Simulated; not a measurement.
# Relaxation around Cu on the Ca site in CaF₂

Cu on the Ca site in CaF₂, a crystal with space group Fm3̄m: charge state +1, in a supercell of 81 atoms whose total spin moment was set to 2 μB. The atoms were relaxed with PBEsol.

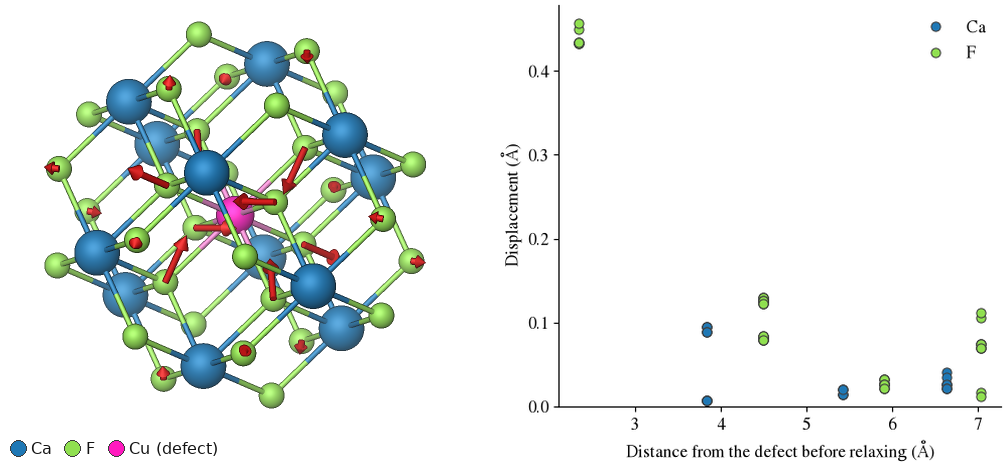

Left: the surroundings of the defect before relaxing, with arrows 3 times as long as the displacements. Right: how far each other atom moves.

The nearest neighbours of the Cu atom are eight F. Some of them move toward it and others away: F from 2.35 Å to 1.98–2.80 Å. The largest displacement of another atom is 0.46 Å; beyond 5.7 Å, half the shortest distance between a defect and its periodic image, no atom moves by more than 0.12 Å.

Cost of the run (relaxation of atoms, PBEsol, spin-polarised, Ca26CuF54, 81 atoms, charge +1, k-mesh 1×1×1, cutoff 420 eV): 7.7 min of wall time on 4 threads of Arm Neoverse V2, shared host.
